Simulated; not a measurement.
# The crystal structure of NbC

Niobocarbide (NbC) (space group Fm3̄m, No. 225); a = 4.418 Å. Cell and atoms were relaxed with PBEsol with D3(BJ) dispersion.

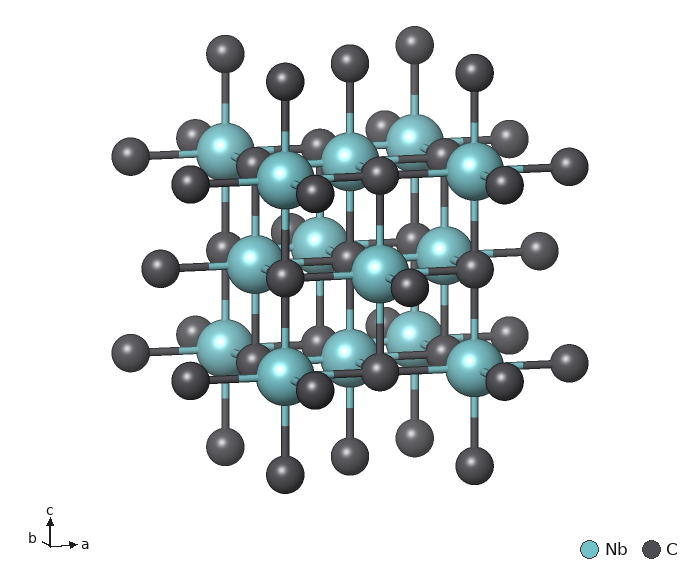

Atoms beyond the cell are drawn where they complete the neighbours of those inside.

Around each Nb lie six C, at the corners of a regular octahedron, 2.21 Å away. The NbC₆ octahedra share edges and corners with one another. Each C is bound to six Nb. Taken together, the bonds run through the whole crystal in three dimensions.

The conventional cell holds 4 formula units in 86.2 Å³, which makes a density of 8.08 g/cm³.

Measured cost: 8.4 s on 4 threads of Intel Xeon Platinum 8488C (Sapphire Rapids), shared host (cell relaxation, PBEsol+D3(BJ), NbC, 2 atoms, k-mesh 14×14×14, cutoff 420 eV).
